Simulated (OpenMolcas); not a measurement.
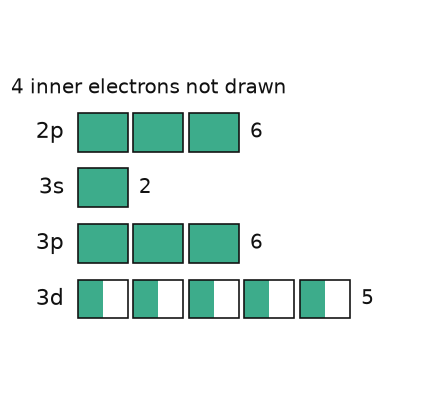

The outer shells of the leading configuration of the lowest level: a box for each of the 2l + 1 orbitals, shaded by the share of the shell that is filled, with the electron count at the right.

## Run report: Fe³⁺, multiconfigurational calculation (part 1 of 2)

System: Fe³⁺, among 5 point charges of −2 e at 2.07 Å, square pyramid (C4v), axial distortion 1.21, whose field is part of the energies.
Method: state-averaged CASSCF, active space 5 electrons in the shell 3d, basis ANO-RCC-VTZP, DKH2 scalar Hamiltonian, spin-orbit coupling by RASSI with atomic mean-field integrals (OpenMolcas).

## Input
```
&GATEWAY
Coord
1

Fe 0.0 0.0 0.0
Basis=ANO-RCC-VTZP
Group=NoSym
NoMove
AngMom=0.0 0.0 0.0
AMFI
XField
5 Angstrom 0
2.070000 0.000000 0.000000 -2.000000
0.000000 2.070000 0.000000 -2.000000
-2.070000 0.000000 0.000000 -2.000000
0.000000 -2.070000 0.000000 -2.000000
0.000000 0.000000 2.504700 -2.000000
&SEWARD
&RASSCF
FileOrb=start.orb
Symmetry=1
Spin=6
nActEl=5 0 0
Inactive=9
Ras2=5
CIRoot=1 1 1
SDav=1
CIMx=300
Iter=120 100
PrWF=0.3
OrbListing=Nothing
MaxOrb=0
>>> COPY $Project.JobIph JOB001
&RASSCF
FileOrb=start.orb
Symmetry=1
Spin=4
nActEl=5 0 0
Inactive=9
Ras2=5
CIRoot=24 24 1
SDav=24
CIMx=300
Iter=120 100
PrWF=0.3
OrbListing=Nothing
MaxOrb=0
>>> COPY $Project.JobIph JOB002
&RASSCF
FileOrb=start.orb
Symmetry=1
Spin=2
nActEl=5 0 0
Inactive=9
Ras2=5
CIRoot=75 75 1
SDav=75
CIMx=300
Iter=120 100
PrWF=0.3
OrbListing=Nothing
MaxOrb=0
>>> COPY $Project.JobIph JOB003
&RASSI
NrOfJobIphs=3 1 24 75
1
1 2 3 4 5 6 7 8 9 10 11 12 13 14 15 16 17 18 19 20 21 22 23 24
1 2 3 4 5 6 7 8 9 10 11 12 13 14 15 16 17 18 19 20 21 22 23 24 25 26 27
28 29 30 31 32 33 34 35 36 37 38 39 40 41 42 43 44 45 46 47 48 49 50 51
52 53 54 55 56 57 58 59 60 61 62 63 64 65 66 67 68 69 70 71 72 73 74 75
IphNames
JOB001
JOB002
JOB003
EJob
SpinOrbit
DIPRint=1.0
SOCoupling=1000.0
Subsets=2
Property=9
'ANGMOM' 1 'ANGMOM' 2 'ANGMOM' 3 'MLTPL  1' 1 'MLTPL  1' 2 'MLTPL  1' 3
'AMFI' 1 'AMFI' 2 'AMFI' 3
SOProperty=3
'ANGMOM' 1 'ANGMOM' 2 'ANGMOM' 3
```

The file start.orb holds starting orbitals from an earlier step. A driver script formed the levels outside the program, from RASSI's spin-orbit matrix and the active-space energies, averaged over the components of each term or state.

Hardware: 1 CPU thread, shared host.

Command:
```bash
OMP_NUM_THREADS=1 MOLCAS_MEM=1689 MOLCAS_PROJECT=a pymolcas a.inp > a.log  # once for each step of the input, in one work folder
```

## The program's output (extracts)
```
--- SEWARD ---
Basis set label: FE.ANO-RCC...6S5P3D2F1G.

      Electronic valence basis set:
      ------------------
      Associated Effective Charge  26.000000 au
      Associated Actual Charge     26.000000 au
      Nuclear Model: Point charge

      Shell  nPrim  nBasis  Cartesian Spherical Contaminant
         s      21       6        X
         p      15       5        X
         d      10       3                 X
         f       6       2                 X
         g       4       1                 X
                  Relativistic Douglas-Kroll-Hess integrals:
                    - DKH order of Hamiltonian: 2
                    - DKH order of Properties : 0
                  Atomic mean-field integrals
--- RASSCF ---
Wave function specifications:
      -----------------------------

      Number of closed shell electrons          18
      Number of electrons in active shells       5
      Max number of holes in RAS1 space          0
      Max nr of electrons in RAS3 space          0
      Number of inactive orbitals                9
      Number of active orbitals                  5
      Number of secondary orbitals              45
      Spin quantum number                      2.5
      State symmetry                             1
Orbital specifications:
      -----------------------

      Symmetry species                           1
                                                 a
      Frozen orbitals                            0
      Inactive orbitals                          9
      Active orbitals                            5
      RAS1 orbitals                              0
      RAS2 orbitals                              5
      RAS3 orbitals                              0
      Secondary orbitals                        45
      Deleted orbitals                           0
      Number of basis functions                 59
      Number of CSFs                             1
      Number of root(s) required                 1
      Iter CI   SX   CI       RASSCF       Energy    max ROT     max BLB   max BLB  Level Ln srch  Step   QN
          iter iter root      energy       change     param      element    value   shift minimum  type update
 Nr of preliminary CI iterations:   1
      Total energies have been shifted. Add                -1000.00 au
        1   1   12    1  -276.59696213    0.00E+00  -1.71E-01*  14  31 1  4.09E-01*  0.38   0.00    SX    NO
        2   1   13    1  -276.87292362   -2.76E-01*  3.00E-02    9  23 1  2.31E-01*  0.72   0.00    SX    NO
        3   1   12    1  -276.89862147   -2.57E-02* -1.43E-02    7  21 1 -3.83E-02*  0.62   0.00    SX    NO
        4   1   11    1  -276.90083561   -2.21E-03* -3.86E-03    9  23 1  2.18E-02*  0.65   0.00    SX    NO
        5   1   10    1  -276.90108244   -2.47E-04* -1.63E-03    8  22 1 -4.49E-03*  0.64   0.85    QN   YES
        6   1    9    1  -276.90111617   -3.37E-05* -1.54E-03   12  15 1 -9.85E-04*  0.65   1.38    QN   YES
        7   1    9    1  -276.90112157   -5.40E-06* -3.94E-04   12  29 1 -3.14E-04*  0.65   1.14    QN   YES
        8   1    8    1  -276.90112189   -3.17E-07* -9.19E-05   12  29 1 -1.11E-04*  0.65   1.28    QN   YES
        9   1    7    1  -276.90112192   -3.06E-08*  1.02E-05    9  23 1 -1.53E-05   0.65   1.10    QN   YES
       10   1    5    1  -276.90112192   -8.62E-10   3.19E-06    8  11 1 -2.78E-06   0.65   1.18    QN   YES
      Convergence after 10 iterations
       11   1    5    1  -276.90112192   -4.68E-11   3.19E-06    7  13 1 -6.95E-07   0.65   1.18    QN   YES
      Natural orbitals and occupation numbers for root  1
      sym 1:   1.000000   1.000000   1.000000   1.000000   1.000000
::    RASSCF root number  1 Total energy:  -1276.90112192
--- RASSCF ---
Wave function specifications:
      -----------------------------

      Number of closed shell electrons          18
      Number of electrons in active shells       5
      Max number of holes in RAS1 space          0
      Max nr of electrons in RAS3 space          0
      Number of inactive orbitals                9
      Number of active orbitals                  5
      Number of secondary orbitals              45
      Spin quantum number                      1.5
      State symmetry                             1
Orbital specifications:
      -----------------------

      Symmetry species                           1
                                                 a
      Frozen orbitals                            0
      Inactive orbitals                          9
      Active orbitals                            5
      RAS1 orbitals                              0
      RAS2 orbitals                              5
      RAS3 orbitals                              0
      Secondary orbitals                        45
      Deleted orbitals                           0
      Number of basis functions                 59
      Number of CSFs                            24
      Number of root(s) required                24
      Iter CI   SX   CI       RASSCF       Energy    max ROT     max BLB   max BLB  Level Ln srch  Step   QN
          iter iter root      energy       change     param      element    value   shift minimum  type update
 Nr of preliminary CI iterations:   1
      Total energies have been shifted. Add                -1000.00 au
        1   1   11    0  -276.68550917    0.00E+00  -1.04E-02   10  27 1 -2.24E-02*  0.64   0.00    SX    NO
        2   1   11    0  -276.68677111   -1.26E-03*  1.49E-03    7  23 1 -1.73E-02*  0.61   0.00    SX    NO
        3   1   10    0  -276.68689500   -1.24E-04* -1.19E-03   12  29 1 -2.22E-03*  0.62   0.00    SX    NO
        4   1    9    0  -276.68690922   -1.42E-05* -4.86E-04    8  21 1 -1.80E-03*  0.62   0.00    SX    NO
        5   1    9    0  -276.68691121   -1.99E-06*  3.94E-04   12  29 1 -2.98E-04*  0.62   1.04    QN   YES
        6   1    8    0  -276.68691163   -4.24E-07*  2.11E-04    7  23 1  1.24E-04*  0.62   1.38    QN   YES
        7   1    6    0  -276.68691169   -5.92E-08* -6.82E-05    7  23 1  3.99E-05   0.62   1.16    QN   YES
        8   1    5    0  -276.68691170   -5.09E-09  -3.04E-05   11  28 1  1.10E-05   0.62   1.36    QN   YES
      Convergence after  8 iterations
        9   1    5    0  -276.68691170   -6.84E-10  -3.04E-05   12  20 1 -1.90E-06   0.62   1.36    QN   YES
      Natural orbitals and occupation numbers for root  1
      sym 1:   0.946304   1.457689   1.046385   0.541431   1.008191
      Natural orbitals and occupation numbers for root  2
      sym 1:   0.541431   0.946304   1.046385   1.008191   1.457689
      Natural orbitals and occupation numbers for root  3
      sym 1:   1.000000   1.000000   1.352328   0.647672   1.000000
::    RASSCF root number  1 Total energy:  -1276.73932252
::    RASSCF root number  2 Total energy:  -1276.73932252
::    RASSCF root number  3 Total energy:  -1276.73837813
::    RASSCF root number  4 Total energy:  -1276.73564130
::    RASSCF root number  5 Total energy:  -1276.73439134
::    RASSCF root number  6 Total energy:  -1276.73421674
::    RASSCF root number  7 Total energy:  -1276.73421674
::    RASSCF root number  8 Total energy:  -1276.73302826
::    RASSCF root number  9 Total energy:  -1276.73062588
::    RASSCF root number 10 Total energy:  -1276.71773820
::    RASSCF root number 11 Total energy:  -1276.71773820
::    RASSCF root number 12 Total energy:  -1276.70123546
::    RASSCF root number 13 Total energy:  -1276.70026245
::    RASSCF root number 14 Total energy:  -1276.69743791
::    RASSCF root number 15 Total energy:  -1276.68994054
::    RASSCF root number 16 Total energy:  -1276.68309853
::    RASSCF root number 17 Total energy:  -1276.68309853
::    RASSCF root number 18 Total energy:  -1276.61832787
::    RASSCF root number 19 Total energy:  -1276.61449887
::    RASSCF root number 20 Total energy:  -1276.61449887
::    RASSCF root number 21 Total energy:  -1276.61100534
::    RASSCF root number 22 Total energy:  -1276.60772480
::    RASSCF root number 23 Total energy:  -1276.60772480
::    RASSCF root number 24 Total energy:  -1276.60240699
--- RASSCF ---
Wave function specifications:
      -----------------------------

      Number of closed shell electrons          18
      Number of electrons in active shells       5
      Max number of holes in RAS1 space          0
      Max nr of electrons in RAS3 space          0
      Number of inactive orbitals                9
      Number of active orbitals                  5
      Number of secondary orbitals              45
      Spin quantum number                      0.5
      State symmetry                             1
Orbital specifications:
      -----------------------

      Symmetry species                           1
                                                 a
      Frozen orbitals                            0
      Inactive orbitals                          9
      Active orbitals                            5
      RAS1 orbitals                              0
      RAS2 orbitals                              5
      RAS3 orbitals                              0
      Secondary orbitals                        45
      Deleted orbitals                           0
      Number of basis functions                 59
      Number of CSFs                            75
      Number of root(s) required                75
      Iter CI   SX   CI       RASSCF       Energy    max ROT     max BLB   max BLB  Level Ln srch  Step   QN
          iter iter root      energy       change     param      element    value   shift minimum  type update
 Nr of preliminary CI iterations:   1
      Total energies have been shifted. Add                -1000.00 au
        1   1   11    0  -276.55922856    0.00E+00  -6.44E-03   10  27 1 -1.35E-02*  0.61   0.00    SX    NO
        2   1   10    0  -276.55968256   -4.54E-04*  9.85E-04    7  23 1 -1.05E-02*  0.59   0.00    SX    NO
        3   1   10    0  -276.55972966   -4.71E-05* -6.81E-04   10  27 1 -1.38E-03*  0.60   0.00    SX    NO
        4   1    9    0  -276.55973559   -5.93E-06* -2.78E-04    8  21 1 -1.15E-03*  0.60   0.00    SX    NO
        5   1    8    0  -276.55973655   -9.61E-07*  2.49E-04   12  15 1 -1.58E-04*  0.60   1.06    QN   YES
        6   1    7    0  -276.55973681   -2.59E-07*  1.26E-04    7  23 1  1.18E-04*  0.60   1.51    LS   YES
        7   1    7    0  -276.55973684   -3.30E-08* -9.20E-05    7  23 1  1.16E-04*  0.60   1.00    QN   YES
        8   1    6    0  -276.55973686   -2.15E-08* -1.13E-04    7  23 1  3.62E-05   0.60   1.88    QN   YES
        9   1    5    0  -276.55973687   -7.49E-09  -2.00E-05    7  23 1 -8.51E-06   0.60   1.07    QN   YES
      Convergence after  9 iterations
       10   1    5    0  -276.55973687   -4.08E-10  -2.00E-05    7  23 1 -5.54E-06   0.60   1.07    QN   YES
      Natural orbitals and occupation numbers for root  1
      sym 1:   1.077464   1.299739   1.299739   0.546286   0.776772
      Natural orbitals and occupation numbers for root  2
      sym 1:   1.102629   1.328174   1.082578   0.545925   0.940694
      Natural orbitals and occupation numbers for root  3
      sym 1:   1.328174   1.102629   1.082578   0.545925   0.940694
::    RASSCF root number  1 Total energy:  -1276.66634932
::    RASSCF root number  2 Total energy:  -1276.66586546
::    RASSCF root number  3 Total energy:  -1276.66586546
::    RASSCF root number  4 Total energy:  -1276.66465565
::    RASSCF root number  5 Total energy:  -1276.66438997
::    RASSCF root number  6 Total energy:  -1276.66340166
::    RASSCF root number  7 Total energy:  -1276.66340166
::    RASSCF root number  8 Total energy:  -1276.66330788
::    RASSCF root number  9 Total energy:  -1276.66246497
::    RASSCF root number 10 Total energy:  -1276.66195969
::    RASSCF root number 11 Total energy:  -1276.66195969
::    RASSCF root number 12 Total energy:  -1276.66176123
::    RASSCF root number 13 Total energy:  -1276.66168672
::    RASSCF root number 14 Total energy:  -1276.64100056
::    RASSCF root number 15 Total energy:  -1276.63646759
::    RASSCF root number 16 Total energy:  -1276.63646759
::    RASSCF root number 17 Total energy:  -1276.63249010
::    RASSCF root number 18 Total energy:  -1276.63190015
::    RASSCF root number 19 Total energy:  -1276.63098493
::    RASSCF root number 20 Total energy:  -1276.62976497
::    RASSCF root number 21 Total energy:  -1276.62976497
::    RASSCF root number 22 Total energy:  -1276.62619059
::    RASSCF root number 23 Total energy:  -1276.62619059
::    RASSCF root number 24 Total energy:  -1276.62278329
::    RASSCF root number 25 Total energy:  -1276.62026835
::    RASSCF root number 26 Total energy:  -1276.61987977
::    RASSCF root number 27 Total energy:  -1276.61900714
::    RASSCF root number 28 Total energy:  -1276.61898510
::    RASSCF root number 29 Total energy:  -1276.61898510
::    RASSCF root number 30 Total energy:  -1276.61779464
```

(Continued in part 2.) Outcome of the run: converged.

Run time: the OpenMolcas run behind this took 22 s of wall time on one thread (processor not recorded).
